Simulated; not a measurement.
**Collinear magnetic orders of EuAgP**

A self-consistent run ends on one state, which hangs on the start. Several orders of EuAgP are therefore started and their energies compared.

Method: PBEsol with U = 4.8 eV on Eu f; plane-wave spin-polarised DFT, collinear, default PAW files, self-consistent single point.

## Step 1: The structure

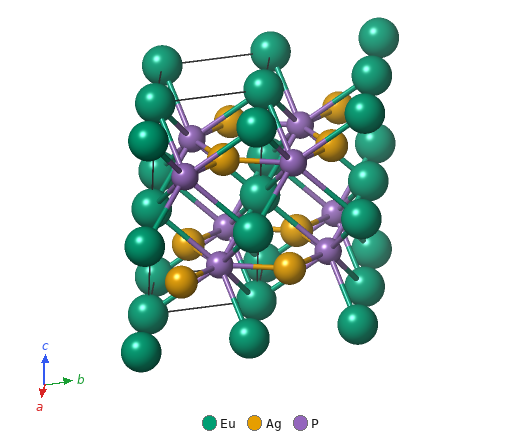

Start, viewed slightly off an axis; europium teal, silver orange, phosphorus purple. 2×2×1 cells are drawn. Bonds to atoms that aren't drawn are left out. Some periodic images of atoms are drawn too.

## Step 2: Run 1 (ferro ++)

The first start has every moment pointing the same way.

File input.yaml:

```yaml
crystal:
  lattice:
    - [4.395, 0.0, 0.0]
    - [-2.1975, 3.8061816496, 0.0]
    - [0.0, 0.0, 8.057]
  atoms:
    - { symbol: Eu, position: [0.0, 0.0, 0.0], spin: 7.0 }
    - { symbol: Eu, position: [0.0, 0.0, 0.5], spin: 7.0 }
    - { symbol: Ag, position: [0.3333333333, 0.6666666667, 0.75] }
    - { symbol: Ag, position: [0.6666666667, 0.3333333333, 0.25] }
    - { symbol: P, position: [0.3333333333, 0.6666666667, 0.25] }
    - { symbol: P, position: [0.6666666667, 0.3333333333, 0.75] }
magnetization:
  spin_polarized: true
kpoints:
  mp_grid: { grid: [12, 12, 6] }
hamiltonian:
  xc: pbesol
  hubbard:
    sites: [{ species: Eu, l: f, u_eff: 4.8 }]
    projectors: ortho-atomic
scf:
  occupations: { method: fermi_dirac, width: 0.15 }
  lower_state_search: "off"
checkpoint:
  write: ground.run
  compress: false
  write_wavefunctions: false
  write_every: 100000
```

On the command line:

```bash
dft run input.yaml --threads 4 --pin off --max-ram 8192MiB --backend cpu --events-out ev --progress --plain --runs-dir out
```

Numbers of over 12 decimals in the logs are rounded to 6 here.

What it wrote:

```text
band count auto-derived: 59, from the close of a first SCF at 58 (N_el = 82.0; filled up to band 41; 58 by the electrons, moments and atoms)
Engine: dft, aarch64-unknown-linux-gnu
Pseudopotentials: kind: paw
Pseudopotential: Eu, paw, valence charge 17, recommended cutoff 420 eV (normal), Eu.paw
Pseudopotential: Ag, paw, valence charge 19, recommended cutoff 420 eV (normal), Ag.paw
Pseudopotential: P, paw, valence charge 5, recommended cutoff 420 eV (normal), P.paw
Functional definition: PBEsol
  exchange = pbesol_x
  correlation = pbesol_c
Crystal: 6 atoms, lattice volume = 134.779 Å³
Basis set: ecut = 420 eV, 2649 PW (Γ)
Bands: 58, of which v1, the nominal top of the filled ones, is band 41 counted from 1 (40 counted from 0)
Symmetry: 24 space group operations
Space group: P63/mmc (ITA 194), of the structure as read, at distance tolerance 5.1e-5 Å
Magnetic group: BNS 194.263 (UNI 1493), of the structure as read, at distance tolerance 5.1e-5 Å
k-points: 76 of 864
Non-local potential: Eu, projectors of the file, l = 0: 3, l = 1: 2, l = 2: 2, l = 3: 3
Non-local potential: Ag, projectors of the file, l = 0: 3, l = 1: 2, l = 2: 2, l = 3: 1
Non-local potential: P, projectors of the file, l = 0: 2, l = 1: 2, l = 2: 2
PAW form: soft (Blöchl's): semilocal exchange-correlation on the pseudo side does not see the compensation charge
PAW frozen core: Eu, regenerated for the run's functional, and the local potential with it (the file was generated under x = pbe(κ = 0.804, μ = 0.219515), c = pbe(β = 0.066725))
PAW frozen core: Ag, regenerated for the run's functional, and the local potential with it (the file was generated under x = pbe(κ = 0.804, μ = 0.219515), c = pbe(β = 0.066725))
PAW frozen core: P, regenerated for the run's functional, and the local potential with it (the file was generated under x = pbe(κ = 0.804, μ = 0.219515), c = pbe(β = 0.066725))
PAW one-centre angular grid: Eu, 590 points (default); XC on 64 Gauss nodes
PAW one-centre angular grid: Ag, 590 points (default); XC on 64 Gauss nodes
PAW one-centre angular grid: P, 110 points (default); XC on 64 Gauss nodes
Initial density: superposition of atomic densities (chi_scale 0.1, normalization cell)
Starting moments: Σ|m| = 14 μB on 2 of 6 sites
Initial wavefunctions: pseudopotential atomic-orbital guess
Functional: x = pbesol(κ = 0.804, μ = 0.123457), c = pbesol(β = 0.046)
SCF iter   1: F=—  HF=-33856.743091 eV  |F-HF|=—  |Δ(HF+E_count)|=         —  Δρ=2.56e-1 (↑2.56e-1 ↓1.92e-1)  dr2=1.90e1  dr2_m=5.96e1  M=14.305 μB ∫|m|=15.139 μB  β_m=1.00  ethr=3.10e-3  ⟨swp⟩=6.3  Hψ=31591  notcnv=0
preconditioner: auto → Kerker (q_TF=auto, 2.511 Å⁻¹)  [metal: Δε(μ)=0.014 eV  Ē_g=10.230 eV  σ=0.150 eV  W_gap=0.02  n_scr=36 (ndim 8)  ℏωp=25.2 eV  f_vac=0.000  D(μ)=1.63/eV (n_scr^D=2)]
spin=Collinear: Kerker preconditioning applied to the charge; magnetization (m = ρ↑ − ρ↓) channel mixes plain (no charge-response kernel on spin).
SCF iter   2: F=—  HF=-33841.795211 eV  |F-HF|=—  |Δ(HF+E_count)|=    1.49e1  Δρ=4.75e-2 (↑4.75e-2 ↓2.40e-2)  dr2=3.53e0  dr2_m=1.15e0  M=14.044 μB ∫|m|=14.622 μB  β_m=1.00  ethr=3.10e-3  ⟨swp⟩=3.7  Hψ=24498  notcnv=0  defer=32
SCF iter   3: F=—  HF=-33847.838610 eV  |F-HF|=—  |Δ(HF+E_count)|=    6.04e0  Δρ=1.45e-2 (↑1.45e-2 ↓8.70e-3)  dr2=7.38e-1  dr2_m=3.21e-2  M=14.019 μB ∫|m|=14.429 μB  β_m=1.00  ethr=3.10e-3  ⟨swp⟩=3.8  Hψ=22378  notcnv=0  defer=675
SCF iter   4: F=—  HF=-33850.349388 eV  |F-HF|=—  |Δ(HF+E_count)|=    2.51e0  Δρ=1.55e-2 (↑1.55e-2 ↓5.52e-3)  dr2=3.84e-1  dr2_m=5.28e-2  M=14.004 μB ∫|m|=14.339 μB  β_m=0.30  ethr=9.00e-4  ⟨swp⟩=3.8  Hψ=21867  notcnv=0  defer=706
SCF iter   5: F=—  HF=-33855.055563 eV  |F-HF|=—  |Δ(HF+E_count)|=    4.71e0  Δρ=4.63e-3 (↑2.90e-3 ↓4.63e-3)  dr2=4.78e-2  dr2_m=1.01e-2  M=14.017 μB ∫|m|=14.364 μB  β_m=1.00  ethr=4.68e-4  ⟨swp⟩=2.8  Hψ=14674  notcnv=0  defer=705
SCF iter   6: F=—  HF=-33856.541882 eV  |F-HF|=—  |Δ(HF+E_count)|=    1.49e0  Δρ=2.43e-3 (↑1.76e-3 ↓2.43e-3)  dr2=2.32e-2  dr2_m=6.34e-4  M=14.017 μB ∫|m|=14.351 μB  β_m=1.00  ethr=5.83e-5  ⟨swp⟩=2.1  Hψ=15398  notcnv=0  defer=707
SCF iter   7: F=—  HF=-33857.227919 eV  |F-HF|=—  |Δ(HF+E_count)|=   6.86e-1  Δρ=3.39e-3 (↑3.39e-3 ↓1.03e-3)  dr2=9.15e-3  dr2_m=5.14e-3  M=14.012 μB ∫|m|=14.327 μB  β_m=0.30  ethr=2.82e-5  ⟨swp⟩=2.6  Hψ=14729  notcnv=0  defer=707
SCF iter   8: F=—  HF=-33857.483344 eV  |F-HF|=—  |Δ(HF+E_count)|=   2.55e-1  Δρ=2.02e-3 (↑2.02e-3 ↓9.12e-4)  dr2=2.17e-3  dr2_m=2.51e-3  M=14.013 μB ∫|m|=14.329 μB  β_m=0.30  ethr=1.12e-5  ⟨swp⟩=2.0  Hψ=14091  notcnv=0  defer=707
SCF iter   9: F=—  HF=-33857.608702 eV  |F-HF|=—  |Δ(HF+E_count)|=   1.25e-1  Δρ=1.01e-3 (↑8.80e-4 ↓1.01e-3)  dr2=1.94e-4  dr2_m=1.06e-3  M=14.014 μB ∫|m|=14.332 μB  β_m=1.00  ethr=2.64e-6  ⟨swp⟩=2.0  Hψ=13129  notcnv=0  defer=707
SCF iter  10: F=—  HF=-33857.676227 eV  |F-HF|=—  |Δ(HF+E_count)|=   6.75e-2  Δρ=3.81e-4 (↑3.27e-4 ↓3.81e-4)  dr2=3.79e-4  dr2_m=4.32e-5  M=14.015 μB ∫|m|=14.336 μB  β_m=1.00  ethr=2.37e-7  ⟨swp⟩=3.1  Hψ=15972  notcnv=0  defer=706
[...]
spin-set hold released at iteration 11 (settled: charge residual and site-moment steps within their bounds): the magnetisation degrees of freedom join the quasi-Newton model from the next iteration; the mixer history was flushed
SCF iter  12: F=—  HF=-33857.718306 eV  |F-HF|=—  |Δ(HF+E_count)|=   1.32e-2  Δρ=2.46e-4 (↑1.15e-4 ↓2.46e-4)  dr2=5.87e-5  dr2_m=3.07e-5  M=14.015 μB ∫|m|=14.333 μB  β_m=0.65  ethr=6.36e-8  ⟨swp⟩=2.0  Hψ=13882  notcnv=0  defer=704
SCF iter  13: F=—  HF=-33857.731688 eV  |F-HF|=—  |Δ(HF+E_count)|=   1.34e-2  Δρ=3.98e-4 (↑3.98e-4 ↓1.26e-4)  dr2=7.50e-5  dr2_m=8.41e-5  M=14.015 μB ∫|m|=14.331 μB  β_m=0.62  ethr=6.36e-8  ⟨swp⟩=3.0  Hψ=17269  notcnv=0  defer=704
SCF iter  14: F=—  HF=-33857.731658 eV  |F-HF|=—  |Δ(HF+E_count)|=   3.01e-5  Δρ=8.36e-5 (↑5.37e-5 ↓8.36e-5)  dr2=3.17e-6  dr2_m=5.59e-6  M=14.015 μB ∫|m|=14.332 μB  β_m=0.69  ethr=6.36e-8  ⟨swp⟩=2.0  Hψ=11860  notcnv=0  defer=705
SCF iter  15: F=—  HF=-33857.731666 eV  |F-HF|=—  |Δ(HF+E_count)|=   8.23e-6  Δρ=5.39e-5 (↑5.39e-5 ↓2.27e-5)  dr2=1.39e-6  dr2_m=1.75e-6  M=14.015 μB ∫|m|=14.331 μB  β_m=0.85  ethr=3.87e-9  ⟨swp⟩=2.2  Hψ=13430  notcnv=0  defer=705
SCF iter  16: F=—  HF=-33857.731667 eV  |F-HF|=—  |Δ(HF+E_count)|=   4.31e-7  Δρ=1.31e-5 (↑1.31e-5 ↓7.23e-6)  dr2=1.68e-7  dr2_m=1.11e-7  M=14.015 μB ∫|m|=14.332 μB  β_m=0.84  ethr=1.70e-9  ⟨swp⟩=2.0  Hψ=10045  notcnv=0  defer=705
SCF iter  17: F=-33857.731667 eV  HF=-33857.731667 eV  |F-HF|=2.37e-8  |Δ(HF+E_count)|=   2.05e-8  Δρ=2.30e-6 (↑2.30e-6 ↓2.14e-6)  dr2=4.30e-8  dr2_m=2.09e-9  M=14.015 μB ∫|m|=14.332 μB  ethr=1.22e-10  ⟨swp⟩=11.1  Hψ=38717  notcnv=0
SCF 1, on 58 bands, converged in 17 iterations: F = -33857.731667 eV; the run's SCF on all bands comes behind
  greatest PAW one-centre occupation: 1.001 electrons in one spin orbital (limit 2), on the Ag atom at site 3 (counted from 0), in its partial waves of l = 0
The result of the SCF on 58 bands, without forces or a stress, told ahead of the SCF on all bands, whose result is the run's:
SCF converged after 17 iterations
Magnetization: 14.0152 μB (48.0076 up, 33.9924 down)
Absolute magnetization: 14.3334 μB (∫|ρ↑−ρ↓|, with the PAW one-centre terms)
Spin contamination: 0.0464 ħ² per cell (⟨S²⟩ above its minimum at these occupations)
Per-site moments (μB) at R_I (Å): [(6.908851, 1.336390), (6.908851, 1.336390), (-0.00964405, 1.046700), (-0.00964405, 1.046700), (-0.055380, 1.046700), (-0.055380, 1.046700)]
Free energy (F): -33857.731667 eV
Harris-Foulkes:  -33857.731667 eV  (|F-HF|=2.37e-8)
Internal energy: -33857.685243 eV  (E = F + TS)
E sigma→0 (E₀):  -33857.708455 eV
Entropy (-TS):   -0.046424 eV (-7.737 meV/atom)
Fermi energy:    12.273972 eV
--- Per-component energies (eV) ---
  E_band       = -608.294792
  E_kinetic    = 1895.088580
  E_local      = -9855.701045  (includes V_loc(G=0)·N_el)
  E_nonlocal   = 1195.792966
  E_hartree    = 4238.407996
  E_xc         = -840.792503
  E_vxc        = -994.424136  (∫ρ·V_xc dr)
  E_hubbard    = 0.345021  (on-site DFT+U / exact-exchange correction)
  E_vhub       = -32.673300  (the Hubbard potential's part of the band-sum identity)
  E_paw        = -21357.840300  (= ΣΔE_a)
  E_vpaw       = -1293.184065  (= ΣTr[D̂ρ^β])
  E_aug_tail   = 0.000587  (compensation charges beyond the density's cutoff)
  E_ewald      = -9134.897877
  E_core_change = 1.911332  (= ΣΔE_core)
  E_smearing   = -0.046424  (= −TS)
  E_closure    = -0.000000  (closes the sum)
  Σ components = -33857.731667   (vs F -33857.731667, Δ=0.00e0)
--- Band table (eV; the first three rows and the last of 152) ---
  k-point 0 ↑: bands = [... 37 lower, 10.9357, 10.9370, 10.9370, 10.9375, 10.9479, 10.9479, 11.3566, 11.3566, ... 13 higher]
  k-point 1 ↑: bands = [... 37 lower, 10.8905, 10.8905, 10.9337, 10.9337, 10.9357, 10.9374, 11.4632, 11.4632, ... 13 higher]
  k-point 2 ↑: bands = [... 37 lower, 10.8847, 10.9010, 10.9197, 10.9197, 10.9360, 10.9370, 11.1811, 11.7006, ... 13 higher]
  k-point 75 ↓: bands = [... 37 lower, 15.6396, 16.4414, 16.4414, 16.9198, 16.9198, 17.8927, 17.8927, 18.0837, ... 13 higher]
Bands: 59, of which v1, the nominal top of the filled ones, is band 41 counted from 1 (40 counted from 0)
Initial density: handed on by an earlier stage of this run
Starting moments: Σ|m| = 14 μB on 2 of 6 sites; this step starts from the density that it was given
iter 1 solved again at ethr=1.23e-7 eV; its pass at ethr=3.10e-3 eV (dr2=1.01e-4 eV) is discarded
SCF iter   1: F=—  HF=-33857.731670 eV  |F-HF|=—  |Δ(HF+E_count)|=         —  Δρ=2.41e-6 (↑2.41e-6 ↓2.16e-6)  dr2=4.18e-8  dr2_m=2.14e-9  M=14.015 μB ∫|m|=14.332 μB  β_m=0.30  ethr=1.23e-7  ⟨swp⟩=5.6  Hψ=68068  notcnv=0
eigensolver tolerance schedule: the retry pair's looser diagonalisation over-reported the residual by 2419.97 of it (diagonalisation noise at 0.11 of the residual, at the tolerance the schedule requests for it); recorded, not acted on — ethr = c·dr2/N_el stays at c = 1.0e-1
preconditioner: auto → Kerker (q_TF=auto, 2.511 Å⁻¹)  [metal: Δε(μ)=0.171 eV  Ē_g=11.697 eV  σ=0.150 eV  W_gap=0.26  n_scr=36 (ndim 8)  ℏωp=25.2 eV  f_vac=0.000  D(μ)=0.48/eV (n_scr^D=2)]
spin=Collinear: Kerker preconditioning applied to the charge; magnetization (m = ρ↑ − ρ↓) channel mixes plain (no charge-response kernel on spin).
SCF iter   2: F=—  HF=-33857.731667 eV  |F-HF|=—  |Δ(HF+E_count)|=   3.26e-6  Δρ=1.63e-6 (↑1.44e-6 ↓1.63e-6)  dr2=2.91e-8  dr2_m=7.46e-10  M=14.015 μB ∫|m|=14.332 μB  β_m=0.58  ethr=5.10e-11  ⟨swp⟩=7.9  Hψ=36520  notcnv=0
SCF iter   3: F=-33857.731667 eV  HF=-33857.731667 eV  |F-HF|=5.67e-9  |Δ(HF+E_count)|=   4.32e-9  Δρ=9.81e-7 (↑9.81e-7 ↓8.64e-7)  dr2=1.06e-8  dr2_m=1.88e-10  M=14.015 μB ∫|m|=14.332 μB  ethr=3.54e-11  ⟨swp⟩=1.3  Hψ=18835  notcnv=0
SCF 2 converged in 3 iterations: F = -33857.731667 eV  dr2 = 1.06e-8
SCF converged after 20 iterations (17 of them on 58 bands)
Magnetization: 14.0152 μB (48.0076 up, 33.9924 down)
Absolute magnetization: 14.3334 μB (∫|ρ↑−ρ↓|, with the PAW one-centre terms)
Spin contamination: 0.0464 ħ² per cell (⟨S²⟩ above its minimum at these occupations)
Per-site moments (μB) at R_I (Å): [(6.908853, 1.336390), (6.908853, 1.336390), (-0.00964453, 1.046700), (-0.00964453, 1.046700), (-0.055381, 1.046700), (-0.055381, 1.046700)]
Free energy (F): -33857.731667 eV
Harris-Foulkes:  -33857.731667 eV  (|F-HF|=5.67e-9)
Internal energy: -33857.685242 eV  (E = F + TS)
E sigma→0 (E₀):  -33857.708454 eV
Entropy (-TS):   -0.046425 eV (-7.737 meV/atom)
Fermi energy:    12.273980 eV
--- Per-component energies (eV) ---
  E_band       = -608.292810
  E_kinetic    = 1895.088202
  E_local      = -9855.696306  (includes V_loc(G=0)·N_el)
  E_nonlocal   = 1195.792187
  E_hartree    = 4238.403816
  E_xc         = -840.792568
  E_vxc        = -994.424221  (∫ρ·V_xc dr)
  E_hubbard    = 0.345017  (on-site DFT+U / exact-exchange correction)
  E_vhub       = -32.673339  (the Hubbard potential's part of the band-sum identity)
  E_paw        = -21357.839632  (= ΣΔE_a)
  E_vpaw       = -1293.184250  (= ΣTr[D̂ρ^β])
  E_aug_tail   = 0.000587  (compensation charges beyond the density's cutoff)
  E_ewald      = -9134.897877
  E_core_change = 1.911332  (= ΣΔE_core)
  E_smearing   = -0.046425  (= −TS)
  E_closure    = 0.000000  (closes the sum)
  Σ components = -33857.731667   (vs F -33857.731667, Δ=0.00e0)
--- Band table (eV; the first three rows and the last of 152) ---
  k-point 0 ↑: bands = [... 37 lower, 10.9356, 10.9370, 10.9370, 10.9375, 10.9479, 10.9479, 11.3566, 11.3566, ... 14 higher]
  k-point 1 ↑: bands = [... 37 lower, 10.8905, 10.8905, 10.9337, 10.9337, 10.9357, 10.9374, 11.4633, 11.4633, ... 14 higher]
  k-point 2 ↑: bands = [... 37 lower, 10.8847, 10.9010, 10.9197, 10.9197, 10.9360, 10.9370, 11.1811, 11.7006, ... 14 higher]
  k-point 75 ↓: bands = [... 37 lower, 15.6396, 16.4415, 16.4415, 16.9198, 16.9198, 17.8927, 17.8927, 18.0837, ... 14 higher]
Occupation matrices written to <dir>
```

Elapsed: 66 s, on 4 threads of Arm Neoverse V1, shared host; peak memory 1.2 GiB.

Reading the cycles: dr2 is the Hartree energy of the density residual (eV), the measure of convergence; HF is the Harris–Foulkes estimate of the energy, which meets the free energy F at convergence.

Site moment by atom:

```
atom  site moment (μB)
 Eu1              6.91
 Eu2              6.91
 Ag3             -0.01
 Ag4             -0.01
  P5             -0.06
  P6             -0.06
```

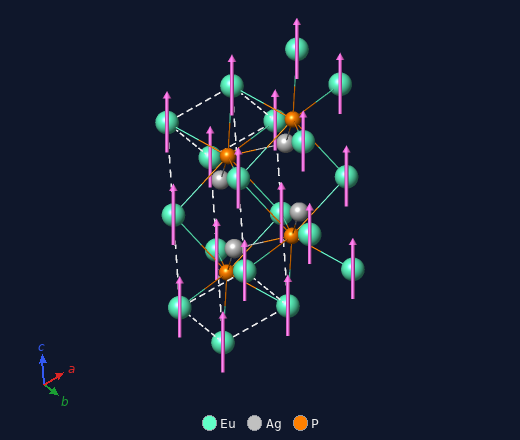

Site moment as arrows, the longest 6.91 μB. Up and down stand for the sign. Arrows give size and sign along the axis of quantisation, drawn up and down the page. Bonds to atoms that aren't drawn are left out. 2×1×1 cells are drawn. Some periodic images of atoms are drawn too.

The run ends ferromagnetic, with moments up to 6.91 μB.

[end of part 1 of 2]

[Logs and program files are shortened in this print: banners, set-up blocks, solver, clock and traceback lines can be left out without a mark of their own.]

[Logs are printed without paths, hosts, clocks, repeated set-up lines and the standing remarks that a program may print on its own settings, such as how far it seeks lower states.]

[Hosts, paths, dates, database ids (printed as entryN), source tags and the programs' standing remarks are cut or masked in the printed files.]

[Where a cell is said to come from a database of computed structures, the database is the Materials Project.]
